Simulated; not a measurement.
# Vibrational spectrum of crystalline Si

Si (space group P6/mmm, No. 191), with a = 2.608 Å and c = 2.472 Å. The phonons were computed with LDA by density-functional perturbation theory on 6 × 6 × 4 wavevectors (a plane-wave cutoff of 420 eV and 18 × 18 × 16 k-points), at the computed lattice constants. The density of states is smoothed a little.

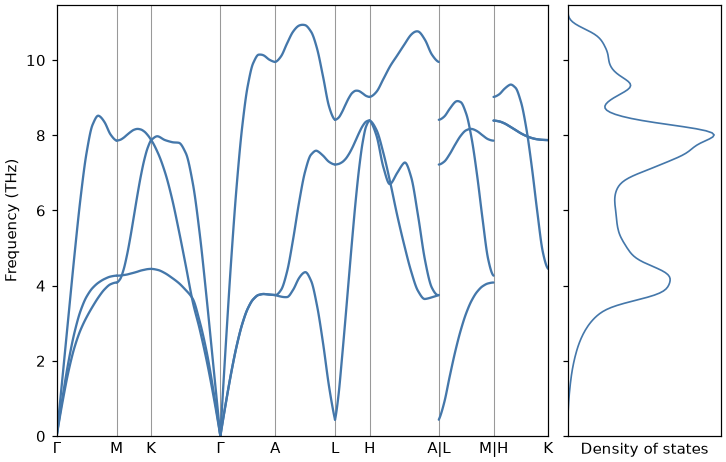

One atom in the primitive cell leaves just the three acoustic branches. On the lines shown the spectrum ends at 10.93 THz, between L and A, about 50 % of the way from L. The density of states peaks near 8.00 THz; half of all modes lie below 7.05 THz. Next to Γ, towards M, the slopes of the three acoustic branches are 4.2, 4.7 and 7.2 km/s; these are the speeds of sound in that direction.

This is not the usual form of Si, which has the space group Fd3̄m.

The run (DFPT phonons, LDA, Si, 1 atom, k-mesh 18×18×16, cutoff 420 eV, q-mesh 6×6×4) took 99 s on 4 threads of Intel Xeon 6975P-C (Granite Rapids), shared host.
